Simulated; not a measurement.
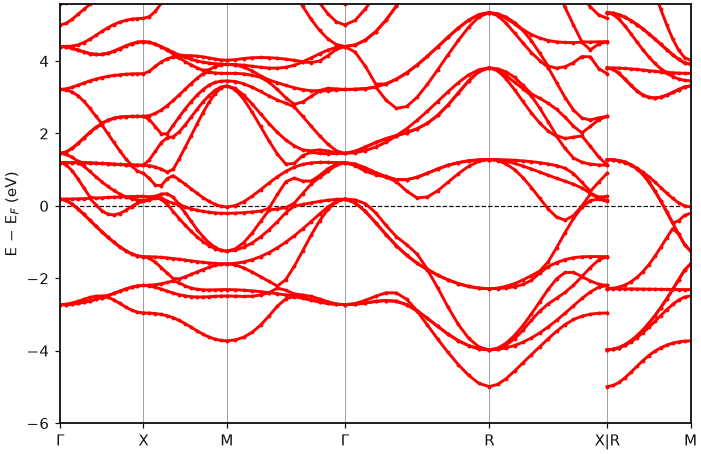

Band structure. Energies are counted from the Fermi level.

Question: Which Bravais lattice do the labels of the path belong to?

Answer: A simple cubic lattice: the path Γ–X–M–Γ–R–X|R–M runs through the special points of its Brillouin zone.

System: TaGe₄, space group Pm-3m, 5 atoms in the cell.

```cif
data_structure
_symmetry_space_group_name_H-M 'Pm-3m'
_symmetry_Int_Tables_number 221
_cell_length_a 5.0275
_cell_length_b 5.0275
_cell_length_c 5.0275
_cell_angle_alpha 90.000
_cell_angle_beta 90.000
_cell_angle_gamma 90.000
_cell_volume 127.07
loop_
_atom_site_label
_atom_site_type_symbol
_atom_site_symmetry_multiplicity
_atom_site_Wyckoff_symbol
_atom_site_fract_x
_atom_site_fract_y
_atom_site_fract_z
_atom_site_occupancy
Ta1 Ta 1 b 0.50000 0.50000 0.50000 1
Ge1 Ge 1 a 0.00000 0.00000 0.00000 1
Ge2 Ge 3 c 0.50000 0.50000 0.00000 1
```

Level of theory: DFT PBE, scalar-relativistic, plane waves, PAW, no spin polarisation, 8×8×8 k mesh, 420 eV cutoff, Gaussian smearing of 0.1 eV.

Question: Does this material conduct, going by its bands?

Answer: A metal: bands cross the Fermi level along this path.

Question: On which lines of the path do bands cross the Fermi level?

Answer: Bands cross the Fermi level on every line of the path.

Question: Which levels at Γ lie nearest to the Fermi level?

Answer: At Γ the nearest levels lie 2.73 eV below and 0.19 eV above the Fermi level.

The structure is an invented one, so it need not be a known or stable phase. Spin-orbit coupling is left out, which matters for Ta.

Timing: the PBE single point behind this (5 atoms in its input) took 88 s of wall time on one thread of Arm Neoverse V2, with a peak memory of 0.55 GiB. Command: `dft run input.yaml --threads 1 --pin off --max-ram 2560MiB --backend cpu --events-out ev --progress --plain --runs-dir out`. The host was shared, and the program was a development build.
